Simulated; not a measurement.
# CdS: from ε₂ to the dielectric constant ε∞

Hawleyite (CdS), space group F4̄3m (No. 216); a = 5.833 Å. The program computed the response with PBE, for independent particles, on a mesh of 10 × 10 × 10 k-points, with Gaussian lines of 0.25 eV full width.

All transitions between bands add to the electrons' share of the dielectric constant, ε∞, each weighted by the inverse of its energy.

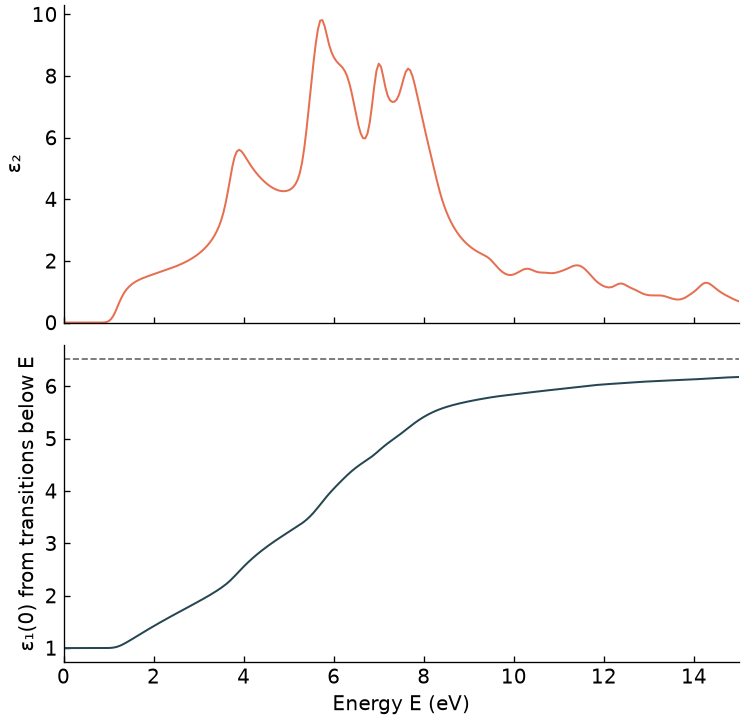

The lower curve adds up the transitions by ε₁(0) = 1 + (2/π) ∫ ε₂(E)/E dE, from zero to the energy on the axis. The dashed line marks where the run's own curve of ε₁ starts, 6.51. Half of what exceeds 1 is reached at 5.7 eV; transitions above 8 eV add 1.10. The integral ends at 6.17, so a small part comes from transitions beyond the plot. Weighted with E instead of 1/E, the same integral counts electrons: up to 15 eV it comes to 7.2 electrons for each CdS.

Local fields, left out here, as a rule lower ε∞. Excitons are missing, so measured absorption is stronger near its onset. PBE as a rule gives too small a gap, and with it too large a dielectric constant.

Measured cost: 14 s on 4 threads of Intel Xeon Platinum 8175M at 2.50GHz (Skylake/Cascade Lake), shared host (SCF and optical response, PBE, CdS, 2 atoms, k-mesh 7×7×7, cutoff 420 eV, dense mesh 10×10×10).
